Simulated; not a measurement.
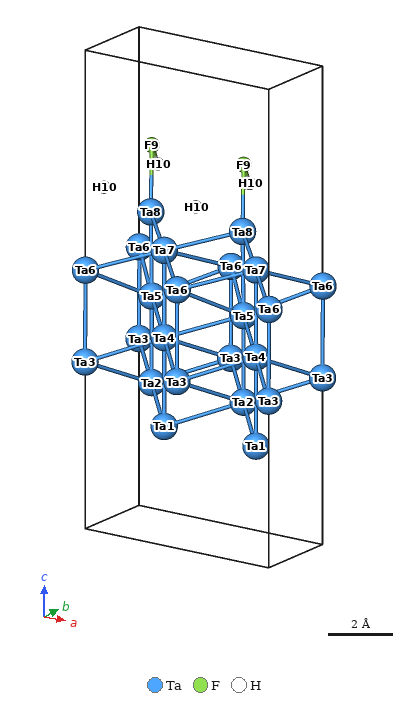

*The structure (ball-and-stick view of the 2 × 1 repeat of the cell, with the vacuum cut short, seen slightly off an axis; atoms are numbered from 1 in the order of the input). An atom can appear more than once, as a periodic image.*

# Run report: Ta8HF, single-point calculation

- system: Ta8HF (slab, 10 atoms in the cell)
- method: DFT, PBE, dispersion d3bj, plane waves, PAW, no spin polarisation

The structure derives from an entry of the Crystallography Open Database. Figures and captions count atoms from 1; the log counts them from 0 in places.

**Input file**
```yaml
crystal:
  lattice:
    - [4.6456161666, 0.0, 0.0]
    - [-2.3228080833, 4.0232216165, 0.0]
    - [0.0, 0.0, 26.1879770036]
  atoms:
    - { symbol: Ta, position: [0.6666666667, 0.3333333333, 0.3245764267] }
    - { symbol: Ta, position: [0.3333333333, 0.6666666667, 0.3607870294] }
    - { symbol: Ta, position: [0.0, 0.0, 0.396997632] }
    - { symbol: Ta, position: [0.6666666667, 0.3333333333, 0.4332082346] }
    - { symbol: Ta, position: [0.335061278, 0.6679206195, 0.4665368242] }
    - { symbol: Ta, position: [0.0026894885, 0.0035446296, 0.50906214] }
    - { symbol: Ta, position: [0.6654843778, 0.3357102505, 0.5396886749] }
    - { symbol: Ta, position: [0.3249532724, 0.6662431666, 0.5691476482] }
    - { symbol: F, position: [0.2096674665, 0.8812089383, 0.6420030646] }
    - { symbol: H, position: [0.1903574381, 1.0265830212, 0.6143443008] }
basis:
  ecutwfc: 420
kpoints:
  mp_grid: { grid: [6, 6, 1] }
hamiltonian:
  xc: pbe
  dispersion: d3bj
scf:
  occupations: { method: gaussian, width: 0.1 }
  convergence: { dr2_threshold: 1.0e-05 }
output:
  forces: true
  eigenvalues: true
efield:
  axis: 3
  dipole_correction: true
  ramp_width: 0.04
```

Launched with:
```bash
dft run input.yaml --threads 4 --pin off --max-ram 10240MiB --backend cpu --events-out ev --progress --plain --runs-dir out
```

**Output**
```
Warning: scf.convergence.dr2_threshold = 1e-5 eV is looser than this run's default, which is 1e-7 eV or tighter. The error in the forces grows as the threshold's square root, so leave the key out unless less accurate forces are enough
Engine: dft, aarch64-unknown-linux-gnu
Pseudopotentials: kind: paw
Pseudopotential: Ta, paw, valence charge 13, recommended cutoff 420 eV (normal), Ta.paw
Pseudopotential: F, paw, valence charge 7, recommended cutoff 420 eV (normal), F.paw
Pseudopotential: H, paw, valence charge 1, recommended cutoff 420 eV (normal), H.paw
Functional definition: PBE
  parameter kappa = 0.804
  parameter beta = 0.06672455060314922
  exchange = pbe_x(kappa = kappa, mu = beta*pi^2/3)
  correlation = pbe_c(beta = beta)
Crystal: 10 atoms, lattice volume = 489.462 Å³
Basis set: ecut = 420 eV, 9609 PW (Γ), exchange–correlation on 64×64×360 points (8 copies of the dense FFT grid, shifted against one another)
Bands: 68, of which v1, the nominal top of the filled ones, is band 56 counted from 1 (55 counted from 0)
Symmetry: 1 space group operations
Space group: P1 (ITA 1), of the structure as read, at distance tolerance 7.9e-5 Å
k-points: 20 of 36 (time reversal used)
Non-local potential: Ta, projectors of the file, l = 0: 3, l = 1: 2, l = 2: 2, l = 3: 1
Non-local potential: F, projectors of the file, l = 0: 2, l = 1: 2, l = 2: 1
Non-local potential: H, projectors of the file, l = 0: 2, l = 1: 1
PAW form: soft (Blöchl's): semilocal exchange-correlation on the pseudo side does not see the compensation charge
PAW one-centre angular grid: Ta, 590 points (default); XC on 64 Gauss nodes
PAW one-centre angular grid: F, 110 points (default); XC on 64 Gauss nodes
PAW one-centre angular grid: H, 110 points (default); XC on 64 Gauss nodes
Initial density: superposition of atomic densities (neutral atoms: chi_scale 0, normalization atom), corrected by the library's trained network
Initial wavefunctions: pseudopotential atomic-orbital guess
Functional: x = pbe(κ = 0.804, μ = 0.2195149727645171), c = pbe(β = 0.06672455060314922)
SCF iter   1: F=—  HF=-80279.657047 eV  |F-HF|=—  |Δ(HF+E_count)|=         —  Δρ=5.60e-3  dr2=3.76e-1  ethr=1.77e-3  p=-0.069 e·Å  D=-2.53e-2 V/Å  ΔV_dip=0.66 eV  dr2_dipole=2.28e-2  V_vac-E_F(+/−)=4.59/3.93 eV  ⟨swp⟩=9.7  Hψ=6532  notcnv=0
efield: sawtooth ramp at fractional position 0.9633 (placed from the atoms, in the widest stretch of the axis that holds none; the zero of the levels goes with the place), width 0.0400; the density the first Hamiltonian is built on has a dipole p = -0.069 e·Å; the dipole correction subtracts the counter field D = -2.53e-2 V/Å, which shifts the + side's vacuum level by +0.66 eV against the − side's; the planar-averaged density in the ramp window peaks in size at 1.2e-5 e/Å³
preconditioner: auto → LDOS  [metal: Δε(μ)=0.058 eV  Ē_g=4.364 eV  σ=0.100 eV  W_gap=0.32  n_scr=94 (ndim 8)  ℏωp=11.4 eV  f_vac=0.597  D(μ)=8.26/eV (n_scr^D=56)  β→1.0]
SCF iter   2: F=—  HF=-80279.609926 eV  |F-HF|=—  |Δ(HF+E_count)|=   4.71e-2  Δρ=2.84e-3  dr2=1.55e-1  ethr=3.36e-4  p=-0.101 e·Å  D=-3.74e-2 V/Å  ΔV_dip=0.98 eV  dr2_dipole=8.63e-3  V_vac-E_F(+/−)=4.52/3.54 eV  ⟨swp⟩=3.0  Hψ=2293  notcnv=0  defer=63
SCF iter   3: F=—  HF=-80279.601899 eV  |F-HF|=—  |Δ(HF+E_count)|=   8.03e-3  Δρ=9.07e-4  dr2=1.34e-2  ethr=1.38e-4  p=-0.098 e·Å  D=-3.63e-2 V/Å  ΔV_dip=0.95 eV  dr2_dipole=1.49e-3  V_vac-E_F(+/−)=4.50/3.55 eV  ⟨swp⟩=2.0  Hψ=1692  notcnv=0  defer=63
SCF iter   4: F=—  HF=-80279.601015 eV  |F-HF|=—  |Δ(HF+E_count)|=   8.84e-4  Δρ=2.47e-4  dr2=1.07e-3  ethr=1.20e-5  p=-0.105 e·Å  D=-3.87e-2 V/Å  ΔV_dip=1.01 eV  dr2_dipole=9.50e-6  V_vac-E_F(+/−)=4.49/3.48 eV  ⟨swp⟩=2.1  Hψ=1796  notcnv=0  defer=63
SCF iter   5: F=—  HF=-80279.601164 eV  |F-HF|=—  |Δ(HF+E_count)|=   1.49e-4  Δρ=6.93e-5  dr2=6.83e-5  ethr=9.57e-7  p=-0.107 e·Å  D=-3.95e-2 V/Å  ΔV_dip=1.03 eV  dr2_dipole=9.26e-7  V_vac-E_F(+/−)=4.48/3.45 eV  ⟨swp⟩=2.0  Hψ=1794  notcnv=0  defer=56
SCF iter   6: F=-80279.601176 eV  HF=-80279.601176 eV  |F-HF|=3.44e-7  |Δ(HF+E_count)|=   1.19e-5  Δρ=2.41e-5  dr2=6.10e-6  ethr=8.93e-9  p=-0.108 e·Å  D=-3.99e-2 V/Å  ΔV_dip=1.05 eV  dr2_dipole=2.48e-7  V_vac-E_F(+/−)=4.48/3.43 eV  ⟨swp⟩=17.1  Hψ=7444  notcnv=0
SCF 1 converged in 6 iterations: F = -80279.601176 eV  dr2 = 6.10e-6
  greatest PAW one-centre occupation: 1.000 electrons in one spin orbital (limit 2), on the Ta atom at site 6 (counted from 0), in its partial waves of l = 0
SCF converged after 6 iterations
Free energy (F): -80279.601176 eV
Harris-Foulkes:  -80279.601176 eV  (|F-HF|=3.44e-7)
Internal energy: -80279.556885 eV  (E = F + TS)
E sigma→0 (E₀):  -80279.579030 eV
Entropy (-TS):   -0.044291 eV (-4.429 meV/atom)
Fermi energy:    3.057950 eV
Dipole field:    D = -0.040354 V/Å  (p = -0.109156 e·Å, saw-weighted, corrected)
Work function:   Φ+ = 4.4831 eV   Φ− = 3.4263 eV
Levels:          The Fermi level and band energies are counted from a zero that moves with the ramp; work functions are not
--- Per-component energies (eV) ---
  E_band       = -2538.641281
  E_kinetic    = 3138.152869
  E_local      = -127525.828450  (includes V_loc(G=0)·N_el)
  E_nonlocal   = 196.958671
  E_hartree    = 62179.937747
  E_xc         = -1828.628912
  E_vxc        = -1735.868021  (∫ρ·V_xc dr)
  E_paw        = -67373.605520  (= ΣΔE_a)
  E_vpaw       = -969.243925  (= ΣTr[D̂ρ^β])
  E_aug_tail   = 0.002349  (compensation charges beyond the density's cutoff)
  E_efield     = 0.002202  (sawtooth field / dipole correction)
  E_vefield    = -2.341723  (∫n·V_field dr)
  E_ewald      = 50937.144523
  E_disp       = -3.692364  (pairwise vdW)
  E_smearing   = -0.044291  (= −TS)
  E_closure    = -0.000000  (closes the sum)
  Σ components = -80279.601176   (vs F -80279.601176, Δ=0.00e0)
--- Forces (eV/Å), atoms counted from 1 ---
  atom   1  Ta    -0.00762193     0.00033978     1.80994328
  atom   2  Ta    -0.03033220     0.00713530    -0.17622893
  atom   3  Ta    -0.00474557    -0.04305502    -1.05739489
  atom   4  Ta     0.04281317     0.03835724    -0.57530858
  atom   5  Ta    -0.00179738    -0.00210122     0.00152458
  atom   6  Ta    -0.00320445     0.00112931    -0.00129622
  atom   7  Ta     0.00027232     0.00007344    -0.00132832
  atom   8  Ta     0.00578620    -0.00143166    -0.00168726
  atom   9  F      0.00678851    -0.01022462     0.01106159
  atom  10  H     -0.00812463     0.01004181    -0.01064003
  max |Σ_I F_I| component: 1.35e-3 eV/Å
--- Band table (eV; the first three rows and the last of 20) ---
  k-point 0: bands = ["-64.8095", "-64.6280", "-64.3334", "-64.3041", "-63.9675", "-63.8996", "-63.8693", "-63.7875", "-31.5078", "-31.4532", "-31.3048", "-31.3033", "-31.2375", "-31.2240", "-31.0468", "-31.0415", "-31.0110", "-31.0063", "-31.0034", "-30.7846", "-30.6904", "-30.6895", "-30.6821", "-30.6712", "-30.3588", "-30.3573", "-30.2256", "-30.2136", "-30.1974", "-30.1255", "-30.0530", "-30.0491", "-23.2290", "-6.7184", "-4.4361", "-3.9474", "-3.3640", "-2.5847", "-0.5196", "-0.4913", "-0.4572", "0.6866", "0.7230", "1.0738", "1.3338", "1.3991", "1.4665", "1.4912", "1.7462", "1.7519", "2.0791", "2.1060", "2.3926", "2.4240", "2.7870", "2.8013", "2.9217", "3.3410", "3.4082", "3.4094", "3.8541", "4.9818", "5.4401", "5.4537", "5.6324", "6.1465", "6.4371", "6.7578"]
  k-point 1: bands = ["-64.8090", "-64.6270", "-64.3315", "-64.3028", "-63.9689", "-63.9008", "-63.8658", "-63.7932", "-31.5167", "-31.4674", "-31.3305", "-31.3092", "-31.2979", "-31.2440", "-31.0577", "-31.0472", "-31.0213", "-30.9716", "-30.9527", "-30.7827", "-30.6954", "-30.6817", "-30.6444", "-30.5712", "-30.3637", "-30.3452", "-30.2704", "-30.2044", "-30.1946", "-30.1232", "-30.0903", "-30.0515", "-23.2282", "-6.7149", "-4.2129", "-3.7780", "-3.3804", "-2.3123", "-0.5313", "-0.2927", "-0.2611", "0.2645", "0.7007", "0.8312", "0.8716", "1.1435", "1.3796", "1.5400", "1.8128", "1.9507", "2.0922", "2.1349", "2.6163", "2.6880", "2.9111", "2.9520", "3.1275", "3.3701", "3.4250", "3.8327", "4.0759", "4.9841", "5.2003", "5.3255", "5.3618", "5.7926", "6.2203", "6.2671"]
  k-point 2: bands = ["-64.8082", "-64.6251", "-64.3278", "-64.3002", "-63.9718", "-63.9038", "-63.8554", "-63.8078", "-31.5379", "-31.4962", "-31.3947", "-31.3578", "-31.3021", "-31.2360", "-31.0975", "-31.0734", "-31.0044", "-30.9459", "-30.9042", "-30.7362", "-30.6912", "-30.6489", "-30.5761", "-30.4665", "-30.3942", "-30.3445", "-30.3206", "-30.2338", "-30.1989", "-30.1325", "-30.0859", "-30.0493", "-23.2268", "-6.7117", "-4.0913", "-3.4218", "-2.8281", "-1.6173", "-0.5695", "-0.5141", "-0.0806", "0.1891", "0.3605", "0.4242", "1.0956", "1.2984", "1.3537", "1.4232", "1.7848", "1.8972", "2.0460", "2.0802", "2.6141", "2.7375", "2.9692", "3.1090", "3.2390", "3.4826", "3.5792", "3.9311", "4.3600", "4.7050", "4.7338", "5.0777", "5.3621", "5.5329", "5.5944", "6.0286"]
  k-point 19: bands = ["-64.8077", "-64.6242", "-64.3259", "-64.2989", "-63.9732", "-63.9054", "-63.8463", "-63.8188", "-31.5526", "-31.5155", "-31.4238", "-31.3765", "-31.2963", "-31.2135", "-31.0877", "-31.0817", "-30.9919", "-30.9635", "-30.8808", "-30.7442", "-30.6753", "-30.6564", "-30.5447", "-30.4733", "-30.3736", "-30.3276", "-30.3084", "-30.2904", "-30.2033", "-30.1276", "-30.0718", "-30.0453", "-23.2261", "-6.7164", "-4.0950", "-3.3908", "-1.4722", "-1.4117", "-1.1647", "-0.8794", "-0.3979", "0.2609", "0.5030", "0.9852", "1.0261", "1.4059", "1.5881", "1.6221", "1.7282", "1.8130", "2.0847", "2.1724", "2.3323", "2.5188", "2.5893", "2.7054", "2.7450", "3.4221", "3.7234", "3.9106", "4.2193", "4.4813", "4.9792", "5.0254", "5.5376", "5.6853", "6.0175", "6.1847"]
```

**Summary**

- outcome: converged
- electrons treated: 112
- free energy: −80279.6012 eV
- Fermi energy: 3.058 eV
- gap on the k-point mesh: none (metallic)
- largest force (length of the vector): 1.810 eV/Å
- hardware: 4 threads of Arm Neoverse V1, 24 GiB of memory available, shared host
- wall time: 18 s (CPU time 71 s)
- peak memory: 1.2 GiB

**Notes**

Settings chosen away from the usual ones: scf.convergence.dr2_threshold set to 1e-05. These settings are looser than, or depart from, a standard set-up, so the numbers are not reference values for this system. Warnings of the run: the SCF threshold is loose for the printed forces. Spin–orbit coupling is left out, which matters for Ta.
